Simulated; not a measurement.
# Where the states of TaSi₂ lie

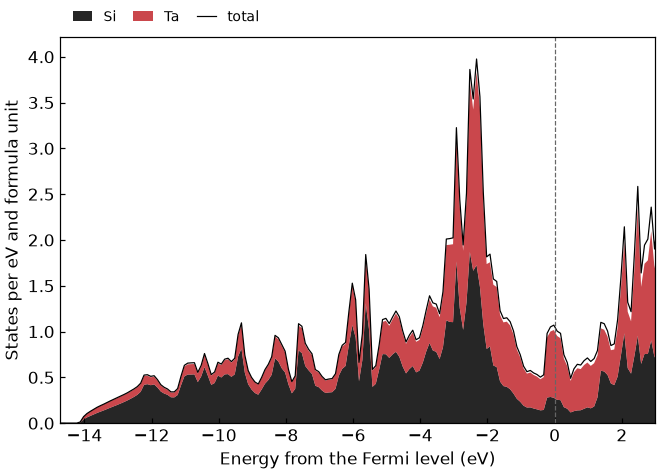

TaSi₂ (space group P6₄22, No. 181); a = 4.784 Å and c = 6.570 Å. An r²SCAN calculation by the program (a plane-wave cutoff of 500 eV and 12 × 12 × 6 k-points); the density of states was taken on 12 × 12 × 8 k-points. Zero is the Fermi level.

At the Fermi level lie 1.1 states per eV and formula unit, mostly Ta 5d (68 %) with Si 3p (23 %). The Fermi level lies at a peak of the curve, which within 1.5 eV falls to 0.50 below and 0.49 above. From the Fermi level filled states run without a break down to −14.1 eV; the lowest 1 eV of this range is a mix of Si 3s (53 %), Ta 6s (32 %) and Si 3p (13 %). The tallest filled peak in the plot stands near −2.3 eV and is a mix of Ta 5d (50 %) and Si 3p (43 %).

Spin–orbit coupling is left out; with Ta it would split and shift some states.

Cost of the run (SCF, states at listed k-points, bands and DOS, r2SCAN, TaSi2, 9 atoms, k-mesh 12×12×6, cutoff 500 eV, dense mesh 12×12×8): 50 s of wall time on 4 threads of Intel Xeon Platinum 8259CL at 2.50GHz (Skylake/Cascade Lake), shared host.
